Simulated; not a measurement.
# Single-point calculation, with input and output: C2H7NSi2

- system: C2H7NSi2, SMILES [SiH3]C1=CN1[SiH3]
- method: RKS wB97X-V/def2-TZVPP

The geometry comes from this level: PBE0-D4/def2-TZVP.

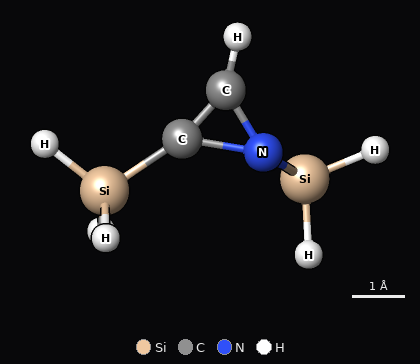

**Figure 1.** The input geometry (ball-and-stick view, seen at a tilt).

The input:
```yaml
crystal:
  periodic: [false, false, false]
  atoms:
    - {symbol: Si, position_ang: [-2.130845, 0.149840, 0.483438]}
    - {symbol: C, position_ang: [-0.357701, -0.095767, 0.825479]}
    - {symbol: C, position_ang: [0.787956, -0.218283, 1.388538]}
    - {symbol: N, position_ang: [0.880833, -0.840505, 0.113568]}
    - {symbol: Si, position_ang: [1.648733, -0.058107, -1.247916]}
    - {symbol: H, position_ang: [-2.777782, -1.164354, 0.238660]}
    - {symbol: H, position_ang: [-2.740035, 0.820287, 1.658354]}
    - {symbol: H, position_ang: [-2.285860, 0.994955, -0.727325]}
    - {symbol: H, position_ang: [1.435703, -0.080771, 2.239919]}
    - {symbol: H, position_ang: [1.032309, -0.592356, -2.487619]}
    - {symbol: H, position_ang: [1.486827, 1.427711, -1.220335]}
    - {symbol: H, position_ang: [3.097059, -0.397850, -1.230559]}
basis:
  gaussian: {orbitals: def2-TZVPP}
hamiltonian: {xc: {name: wB97X-V}}
output: {orbitals: {seedname: orbitals}}
```

Launch command:
```bash
dft run in.yaml --threads 4 --pin off --events-out ev --progress --plain --max-ram 10444MiB
```

What the program printed:
```
Functional definition: wB97X-V
  name "wB97X-V"
  cite "Mardirossian & Head-Gordon, Phys. Chem. Chem. Phys. 16, 9904 (2014) doi:10.1039/C3CP54374A"
  cite "Becke, J. Chem. Phys. 107, 8554 (1997) doi:10.1063/1.475007"
  cite "Vydrov & Van Voorhis, J. Chem. Phys. 133, 244103 (2010) doi:10.1063/1.3521275"
  parameter omega = 0.3/bohr
  parameter cx = 0.167
  parameter cx1 = 0.603
  parameter cx2 = 1.194
  parameter css0 = 0.556
  parameter css1 = -0.257
  parameter cos0 = 1.219
  parameter cos1 = -1.850
  parameter b = 6.0
  parameter c = 0.01
  exchange = spin_sum(e_x_unif_sr(omega)*poly(b97_u_x, 1 - cx, cx1, cx2)) + cx*exact_x_sr(omega) + exact_x_lr(omega)
  correlation = spin_sum(e_c_pw_same_spin*poly(b97_u_same, css0, css1))
      + integral(e_c_pw_opposite_spin*poly(b97_u_opposite, cos0, cos1)) + vv10(b, c)
1510 factors; their error is unknown
359 factors; integrals over basis functions are off by at most 1.0e-5 eV
mean field evaluation 1: about -19424.1674 eV, gradient 4.2e1 eV
mean field evaluation 2: about -19424.2542 eV, gradient 4.3e1 eV
mean field evaluation 4: about -19428.1293 eV, gradient 3.1e0 eV
mean field evaluation 8: about -19428.1650 eV, gradient 5.2e-2 eV
mean field evaluation 16: about -19428.1741 eV, gradient 2.1e-4 eV
mean field -19428.17406765 eV, -713.9722280968 hartree, gradient 1.9e-5 eV, S^2 0.000000; 0 other end points of the search recorded, 0 dependent functions left out
reference -19428.17406507 eV, -713.9722280019 hartree; 27, 27 occupied and 248, 248 virtual orbitals, 1510 factors
Total energy: -19428.17406507 eV, -713.9722280019 hartree
```

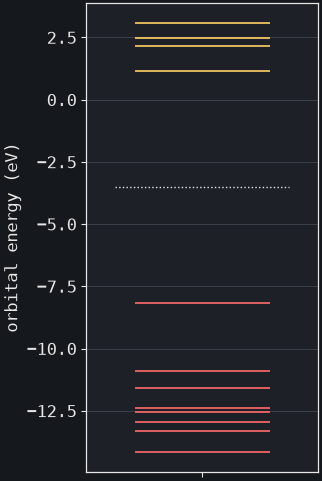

**Figure 2.** Orbital energies near the frontier; the dotted line parts filled from empty levels, and levels within 0.02 eV of each other stand side by side. Highest filled −8.19 eV, lowest empty 1.16 eV, 9.35 eV apart.

Results in brief:

```tsv
quantity	value
outcome	converged
total energy	−19428.1741 eV
SCF solution under orbital rotations	stable
HOMO	−8.19 eV
LUMO	1.16 eV
hardware	4 threads of Arm Neoverse V2, 23 GiB of memory available, shared host
wall time	9 s (CPU time 33 s)
peak memory	0.9 GiB
```
